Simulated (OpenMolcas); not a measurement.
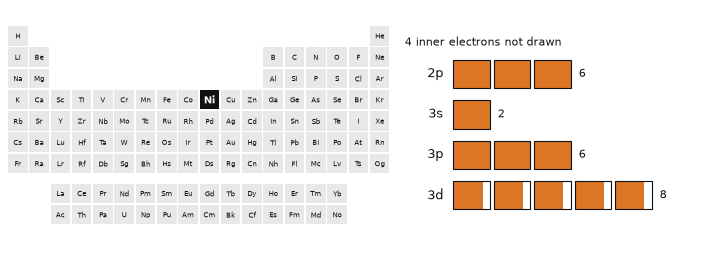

Fig. 1: Left, the place of nickel in the periodic table; right, the outer shells of the leading configuration of the lowest level: a box for each of the 2l + 1 orbitals, shaded by the share of the shell that is filled, with the electron count at the right.

## Multiconfigurational calculation for Ni²⁺

Ni²⁺, among 5 point charges of −2.6 e at 1.73 Å, trigonal bipyramid (D3h), axial distortion 0.99, whose field is part of the energies. Computed at this level: state-averaged CASSCF, active space 8 electrons in the shell 3d, basis ANO-RCC-VTZP, DKH2 scalar Hamiltonian, spin-orbit coupling by RASSI with atomic mean-field integrals (OpenMolcas).

**Input file**
```
&GATEWAY
Coord
1

Ni 0.0 0.0 0.0
Basis=ANO-RCC-VTZP
Group=NoSym
NoMove
AngMom=0.0 0.0 0.0
AMFI
XField
5 Angstrom 0
1.730000 0.000000 0.000000 -2.600000
-0.865000 1.498224 0.000000 -2.600000
-0.865000 -1.498224 0.000000 -2.600000
0.000000 0.000000 1.712700 -2.600000
0.000000 0.000000 -1.712700 -2.600000
&SEWARD
&RASSCF
FileOrb=start.orb
Symmetry=1
Spin=3
nActEl=8 0 0
Inactive=9
Ras2=5
CIRoot=10 10 1
SDav=10
CIMx=300
Iter=120 100
PrWF=0.3
OrbListing=Nothing
MaxOrb=0
SupSym
1
15 10 11 12 13 14 27 28 29 30 31 32 33 34 35 36
>>> COPY $Project.JobIph JOB001
&RASSCF
FileOrb=start.orb
Symmetry=1
Spin=1
nActEl=8 0 0
Inactive=9
Ras2=5
CIRoot=15 15 1
SDav=15
CIMx=300
Iter=120 100
PrWF=0.3
OrbListing=Nothing
MaxOrb=0
SupSym
1
15 10 11 12 13 14 27 28 29 30 31 32 33 34 35 36
>>> COPY $Project.JobIph JOB002
&RASSI
NrOfJobIphs=2 10 15
1 2 3 4 5 6 7 8 9 10
1 2 3 4 5 6 7 8 9 10 11 12 13 14 15
IphNames
JOB001
JOB002
EJob
SpinOrbit
DIPRint=1.0
SOCoupling=1000.0
Subsets=2
Property=9
'ANGMOM' 1 'ANGMOM' 2 'ANGMOM' 3 'MLTPL  1' 1 'MLTPL  1' 2 'MLTPL  1' 3
'AMFI' 1 'AMFI' 2 'AMFI' 3
SOProperty=3
'ANGMOM' 1 'ANGMOM' 2 'ANGMOM' 3
```

The file start.orb holds starting orbitals from an earlier step. A driver script formed the levels outside the program, from RASSI's spin-orbit matrix and the active-space energies, averaged over the components of each term or state.

Launched with:
```bash
OMP_NUM_THREADS=1 MOLCAS_MEM=1689 MOLCAS_PROJECT=a pymolcas a.inp > a.log  # once for each step of the input, in one work folder
```

**The program's output (extracts)**
```
--- SEWARD ---
Basis set label: NI.ANO-RCC...6S5P3D2F1G.

      Electronic valence basis set:
      ------------------
      Associated Effective Charge  28.000000 au
      Associated Actual Charge     28.000000 au
      Nuclear Model: Point charge

      Shell  nPrim  nBasis  Cartesian Spherical Contaminant
         s      21       6        X
         p      15       5        X
         d      10       3                 X
         f       6       2                 X
         g       4       1                 X
                  Relativistic Douglas-Kroll-Hess integrals:
                    - DKH order of Hamiltonian: 2
                    - DKH order of Properties : 0
                  Atomic mean-field integrals
--- RASSCF ---
Wave function specifications:
      -----------------------------

      Number of closed shell electrons          18
      Number of electrons in active shells       8
      Max number of holes in RAS1 space          0
      Max nr of electrons in RAS3 space          0
      Number of inactive orbitals                9
      Number of active orbitals                  5
      Number of secondary orbitals              45
      Spin quantum number                      1.0
      State symmetry                             1
Orbital specifications:
      -----------------------

      Symmetry species                           1
                                                 a
      Frozen orbitals                            0
      Inactive orbitals                          9
      Active orbitals                            5
      RAS1 orbitals                              0
      RAS2 orbitals                              5
      RAS3 orbitals                              0
      Secondary orbitals                        45
      Deleted orbitals                           0
      Number of basis functions                 59
      Number of CSFs                            10
      Number of root(s) required                10
      Iter CI   SX   CI       RASSCF       Energy    max ROT     max BLB   max BLB  Level Ln srch  Step   QN
          iter iter root      energy       change     param      element    value   shift minimum  type update
 Nr of preliminary CI iterations:   1
      Total energies have been shifted. Add                -1000.00 au
        1   1   12    0  -526.10198018    0.00E+00   1.30E-01*  12  29 1  3.98E-01*  0.00   0.00    SX    NO
        2   1   13    0  -526.14283757   -4.09E-02* -8.84E-02    8  22 1  2.66E-01*  0.00   0.00    SX    NO
        3   1   12    0  -526.14245294    3.85E-04* -7.78E-02    9  23 1 -2.47E-01*  0.00   0.00    SX    NO
        4   1   13    0  -526.14959752   -7.14E-03* -7.93E-02    8  22 1  2.39E-01*  0.00   0.00    SX    NO
        5   1   12    0  -526.14734003    2.26E-03*  2.50E-02    8  22 1 -2.36E-01*  0.00   0.50    LS   YES
        6   1   12    0  -526.18807492   -4.07E-02*  2.83E-02    8  22 1 -8.45E-02*  0.00   1.59    SX   YES
        7   1   12    0  -526.19059895   -2.52E-03* -2.27E-02    8  22 1  7.03E-02*  0.00   0.56    SX   YES
        8   1   12    0  -526.19157968   -9.81E-04* -2.00E-02    8  22 1 -5.96E-02*  0.00   0.54    SX   YES
        9   1   12    0  -526.19233047   -7.51E-04* -1.77E-02    8  22 1  5.26E-02*  0.00   0.53    SX   YES
       10   1   11    0  -526.19271582   -3.85E-04* -1.62E-02    8  22 1 -4.74E-02*  0.00   0.52    SX   YES
        ...
       46   1   11    0  -526.19430273    7.01E-08* -5.08E-03    8  22 1 -2.02E-02*  0.00   0.50    SX   YES
       47   1   11    0  -526.19459526   -2.93E-04* -1.46E-03    8  22 1  8.30E-03*  0.00   0.71    QN   YES
       48   1    6    0  -526.19465336   -5.81E-05* -9.11E-06   13  35 1  2.83E-05   0.00   1.00    QN   YES
       49   1    4    0  -526.19465336   -1.17E-09  -1.03E-06    3  21 1  3.64E-06   0.00   1.03    QN   YES
      Convergence after 49 iterations
       50   1    4    0  -526.19465336   -1.66E-11  -1.03E-06   13  30 1  6.39E-07   0.00   1.03    QN   YES
      Natural orbitals and occupation numbers for root  1
      sym 1:   2.000000   2.000000   1.000000   2.000000   1.000000
      Natural orbitals and occupation numbers for root  2
      sym 1:   1.000000   2.000000   1.000000   2.000000   2.000000
      Natural orbitals and occupation numbers for root  3
      sym 1:   1.822987   1.177013   1.177013   1.822987   2.000000
::    RASSCF root number  1 Total energy:  -1526.24812150
::    RASSCF root number  2 Total energy:  -1526.24812150
::    RASSCF root number  3 Total energy:  -1526.22702838
::    RASSCF root number  4 Total energy:  -1526.22702838
::    RASSCF root number  5 Total energy:  -1526.20327891
::    RASSCF root number  6 Total energy:  -1526.20323744
::    RASSCF root number  7 Total energy:  -1526.20323744
::    RASSCF root number  8 Total energy:  -1526.13603209
::    RASSCF root number  9 Total energy:  -1526.13603209
::    RASSCF root number 10 Total energy:  -1526.11441591
--- RASSCF ---
Wave function specifications:
      -----------------------------

      Number of closed shell electrons          18
      Number of electrons in active shells       8
      Max number of holes in RAS1 space          0
      Max nr of electrons in RAS3 space          0
      Number of inactive orbitals                9
      Number of active orbitals                  5
      Number of secondary orbitals              45
      Spin quantum number                      0.0
      State symmetry                             1
Orbital specifications:
      -----------------------

      Symmetry species                           1
                                                 a
      Frozen orbitals                            0
      Inactive orbitals                          9
      Active orbitals                            5
      RAS1 orbitals                              0
      RAS2 orbitals                              5
      RAS3 orbitals                              0
      Secondary orbitals                        45
      Deleted orbitals                           0
      Number of basis functions                 59
      Number of CSFs                            15
      Number of root(s) required                15
      Iter CI   SX   CI       RASSCF       Energy    max ROT     max BLB   max BLB  Level Ln srch  Step   QN
          iter iter root      energy       change     param      element    value   shift minimum  type update
 Nr of preliminary CI iterations:   1
      Total energies have been shifted. Add                -1000.00 au
        1   1    8    0  -526.10888961    0.00E+00   4.97E-03   14  31 1 -1.09E-02*  0.00   0.00    SX    NO
        2   1   11    0  -526.10897577   -8.62E-05*  3.34E-03    7  22 1 -1.20E-02*  0.00   0.00    SX    NO
        3   1   11    0  -526.10896427    1.15E-05* -3.66E-03    7  22 1  1.12E-02*  0.00   0.00    SX    NO
        4   1   11    0  -526.10894841    1.59E-05*  3.88E-03    7  22 1 -1.23E-02*  0.00   0.00    SX    NO
        5   1   11    0  -526.10893184    1.66E-05* -2.85E-03    7  22 1  1.30E-02*  0.00   0.48    SX   YES
        6   1   11    0  -526.10905053   -1.19E-04*  8.50E-04    7  22 1 -5.56E-03*  0.00   0.70    QN   YES
        7   1    7    0  -526.10907707   -2.65E-05*  8.42E-06   14  31 1  3.80E-05   0.00   1.01    QN   YES
        8   1    3    0  -526.10907707   -1.71E-09   2.11E-07    3  22 1  1.34E-06   0.00   1.00    QN   YES
      Convergence after  8 iterations
        9   1    3    0  -526.10907707   -7.05E-12   2.11E-07    3  22 1 -3.01E-07   0.00   1.00    QN   YES
      Natural orbitals and occupation numbers for root  1
      sym 1:   1.999890   0.388887   1.805667   1.999890   1.805667
      Natural orbitals and occupation numbers for root  2
      sym 1:   1.861349   1.138651   2.000000   1.861349   1.138651
      Natural orbitals and occupation numbers for root  3
      sym 1:   1.861349   1.138651   1.138651   1.861349   2.000000
::    RASSCF root number  1 Total energy:  -1526.17797945
::    RASSCF root number  2 Total energy:  -1526.16140126
::    RASSCF root number  3 Total energy:  -1526.16140126
::    RASSCF root number  4 Total energy:  -1526.14780398
::    RASSCF root number  5 Total energy:  -1526.14780398
::    RASSCF root number  6 Total energy:  -1526.11620317
::    RASSCF root number  7 Total energy:  -1526.11620317
::    RASSCF root number  8 Total energy:  -1526.11065945
::    RASSCF root number  9 Total energy:  -1526.10231493
::    RASSCF root number 10 Total energy:  -1526.10231493
::    RASSCF root number 11 Total energy:  -1526.09079445
::    RASSCF root number 12 Total energy:  -1526.09079445
::    RASSCF root number 13 Total energy:  -1526.08778275
::    RASSCF root number 14 Total energy:  -1526.08778275
::    RASSCF root number 15 Total energy:  -1525.93491612
--- RASSI ---
SPIN-FREE ENERGIES:
  (Shifted by EMIN (a.u.) =      -1526.2481214977)

 SF State       Relative EMIN(au)   Rel lowest level(eV)    D:o, cm**(-1)      L_eff

     1             0.0000000000        0.0000000000              0.0000         3.0
     2             0.0000000024        0.0000000648              0.0005         3.0
     3             0.0210931215        0.5739730754           4629.4051         2.9
     4             0.0210931220        0.5739730911           4629.4052         2.9
     5             0.0448425874        1.2202289665           9841.8103         3.0
     6             0.0448840590        1.2213574644           9850.9123         3.0
     7             0.0448840590        1.2213574644           9850.9123         3.0
    11             0.0701420494        1.9086623983          15394.4004         2.8
    12             0.0867202367        2.3597778550          19032.8920         2.3
    13             0.0867202384        2.3597779027          19032.8924         2.3
    14             0.1003175134        2.7297786047          22017.1493         2.8
    15             0.1003175139        2.7297786174          22017.1494         2.8
     8             0.1120894033        3.0501080480          24600.7805         1.2
     9             0.1120894044        3.0501080759          24600.7807         1.2
    16             0.1319183276        3.5896805639          28952.7263         3.5
    17             0.1319183285        3.5896805899          28952.7265         3.5
    10             0.1337055922        3.6383145120          29344.9856         1.0
    18             0.1374620439        3.7405327701          30169.4314         3.4
    19             0.1458065700        3.9675988927          32000.8432         3.8
    20             0.1458065700        3.9675988927          32000.8432         3.8
    21             0.1573270521        4.2810871804          34529.2968         4.0
    22             0.1573270521        4.2810871804          34529.2968         4.0
    23             0.1603387452        4.3630395255          35190.2870         4.0
    24             0.1603387452        4.3630395255          35190.2870         4.0
    25             0.3132053798        8.5227525644          68740.6353         0.2
     Dipole printing threshold changed to   1.00000000E+00

++ Dipole transition strengths (spin-free states):
   -----------------------------------------------
     for osc. strength at least  1.00000000E+00

  ( Max oscillator strength is only    1.9045302712323908E-036 )
--
Eigenvalues of complex Hamiltonian:
   -----------------------------------
  (Shifted by EMIN (a.u.) =      -1526.2481214977)

 SO State       Relative EMIN(au)   Rel lowest level(eV)    D:o, cm**(-1)     J-value

     1            -0.0032162352        0.0000000000              0.0000         2.6
     2            -0.0032162352        0.0000000000              0.0000         2.6
     3            -0.0007655524        0.0666864750            537.8627         3.0
     4            -0.0007655501        0.0666865387            537.8632         3.0
     5             0.0023261067        0.1508148064           1216.4034         2.8
     6             0.0023261067        0.1508148056           1216.4034         2.8
     7             0.0200300381        0.6325633214           5101.9673         2.7
     8             0.0200300381        0.6325633207           5101.9673         2.7
     9             0.0210485917        0.6602795764           5325.5139         3.0
    10             0.0210485922        0.6602795908           5325.5141         3.0
    11             0.0211029302        0.6617582041           5337.4399         3.3
    12             0.0225955179        0.7023735837           5665.0250         2.9
    13             0.0403061259        1.1843037781           9552.0542         1.6
    14             0.0403061259        1.1843037781           9552.0542         1.6
    15             0.0450143984        1.3124223988          10585.4005         1.7
    16             0.0450143984        1.3124223988          10585.4005         1.7
    17             0.0452526585        1.3189057881          10637.6926         2.9
    18             0.0452526585        1.3189057886          10637.6926         2.9
    19             0.0456070424        1.3285490650          10715.4709         2.9
    20             0.0491288362        1.4243819548          11488.4152         1.5
    21             0.0491288361        1.4243819537          11488.4152         1.5
    22             0.0705322747        2.0067991869          16185.9270         2.8
    23             0.0865507248        2.4426834198          19701.5704         1.4
    24             0.0865507264        2.4426834639          19701.5708         1.4
    25             0.0996717620        2.7997250319          22581.3053         2.5
    26             0.0996717625        2.7997250459          22581.3054         2.5
    27             0.1112047188        3.1135527734          25112.4967         1.2
    28             0.1112047187        3.1135527712          25112.4967         1.2
    29             0.1123637591        3.1450918659          25366.8766         1.7
    30             0.1123637600        3.1450918911          25366.8768         1.7
    31             0.1132912479        3.1703301238          25570.4369         1.3
    32             0.1136089998        3.1789765931          25640.1754         1.2
    33             0.1313952444        3.6629649653          29543.8049         2.9
    34             0.1313952451        3.6629649843          29543.8050         2.9
    35             0.1329115823        3.7042266208          29876.6026         1.9
    36             0.1349304164        3.7591618944          30319.6854         1.9
    37             0.1349304166        3.7591619001          30319.6855         1.9
    38             0.1386271738        3.8597557876          31131.0299         3.2
    39             0.1459261950        4.0583722744          32732.9799         3.3
    40             0.1459261950        4.0583722745          32732.9799         3.3
    41             0.1573909569        4.3703443385          35249.2043         2.8
Weights of the five most important spin-orbit-free states for each spin-orbit state.

 SO State  Total energy (au)           Spin-free states, spin, and weights
 -------------------------------------------------------------------------------------------------------
    1        -0.003216       1 1.0  0.4983    2 1.0  0.4983    7 1.0  0.0027    6 1.0  0.0004   21 0.0  0.0003
    2        -0.003216       1 1.0  0.4983    2 1.0  0.4983    6 1.0  0.0027    7 1.0  0.0004   22 0.0  0.0003
    3        -0.000766       1 1.0  0.9712    3 1.0  0.0126    4 1.0  0.0126    6 1.0  0.0013    7 1.0  0.0013
    4        -0.000766       2 1.0  0.9712    3 1.0  0.0126    4 1.0  0.0126    7 1.0  0.0013    6 1.0  0.0013
    5         0.002326       2 1.0  0.4842    1 1.0  0.4842    4 1.0  0.0303   14 0.0  0.0010    5 1.0  0.0003
    6         0.002326       2 1.0  0.4842    1 1.0  0.4842    3 1.0  0.0303   15 0.0  0.0010    5 1.0  0.0003
    7         0.020030       3 1.0  0.4869    4 1.0  0.4869    2 1.0  0.0250   12 0.0  0.0006   19 0.0  0.0004
    8         0.020030       3 1.0  0.4869    4 1.0  0.4869    1 1.0  0.0250   13 0.0  0.0006   20 0.0  0.0004
    9         0.021049       3 1.0  0.9471    5 1.0  0.0217    2 1.0  0.0152    1 1.0  0.0152   16 0.0  0.0008
   10         0.021049       4 1.0  0.9471    5 1.0  0.0217    2 1.0  0.0152    1 1.0  0.0152   17 0.0  0.0008
   11         0.021103       4 1.0  0.4751    3 1.0  0.4751    5 1.0  0.0421   11 0.0  0.0076   10 1.0  0.0000
   12         0.022596       4 1.0  0.5000    3 1.0  0.5000    8 1.0  0.0000    9 1.0  0.0000    1 1.0  0.0000
```

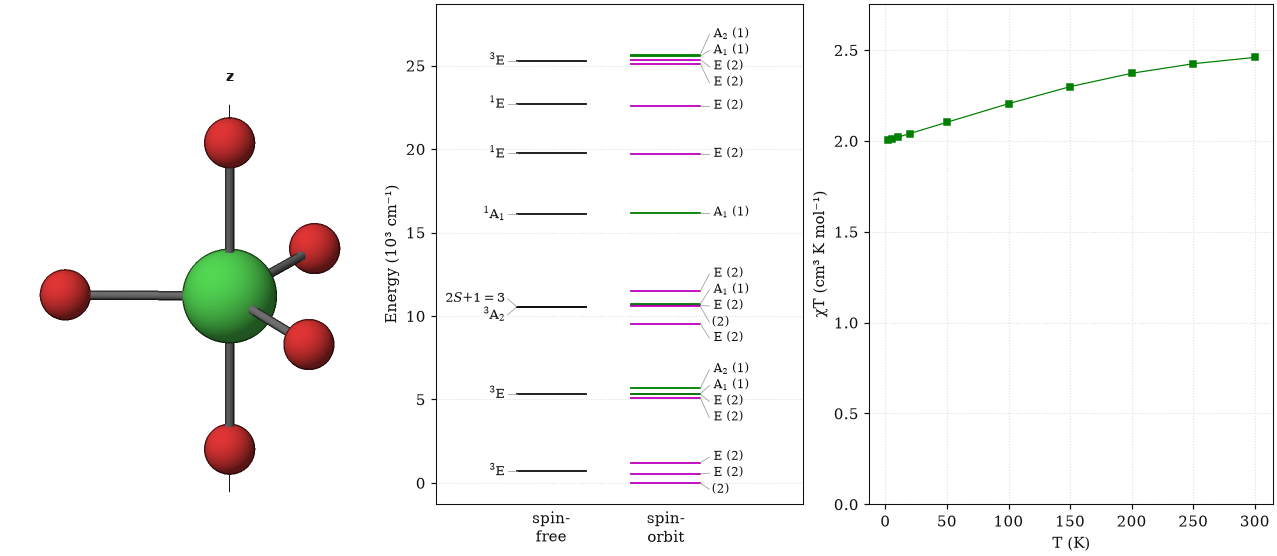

Fig. 2: Ni²⁺ (3d⁸) among 5 point charges of −2.6 e at 1.73 Å, arranged as: trigonal bipyramid (D3h), axial distortion 0.99, with its levels and susceptibility. Labels give the representation in O, Td, D4 or D3 as the site allows (double group for half-integer spin) where it could be assigned and, in brackets, the degeneracy; spin-free states, where drawn, share the zero of the spin-orbit levels. Powder susceptibility by Van Vleck's formula. The ground level is doubly degenerate, 100 % from states of spin multiplicity 3. Its principal g values are 0.00, 0.00 and 8.00, easy-axis. The next level lies at 538 cm⁻¹ (E). The lowest spin-free state is ³E, from the free-ion F term; of the same spin there follow at 4,630 cm⁻¹ (³E), 9,840 cm⁻¹ (³A₂) and 24,600 cm⁻¹ (³E) above it. χT is 2.00 cm³ K mol⁻¹ at 2 K and 2.46 at 300 K, an effective moment of 4.44 μB.

**Summary**

- outcome: converged
- energy of the lowest spin-free term: −1526.24812 hartree
- energy of the lowest spin-orbit level: −1526.25134 hartree
- largest spread among components of a term: 0.0 cm⁻¹
- hardware: 1 thread of Arm Neoverse V1, 24 GiB of memory available, shared host
- wall time: 11 s

**Notes**

Without dynamic correlation the splittings between terms come out too large, often by 20 to 50 %. Caveats: point charges lack covalency, field too small at true ligand charges.
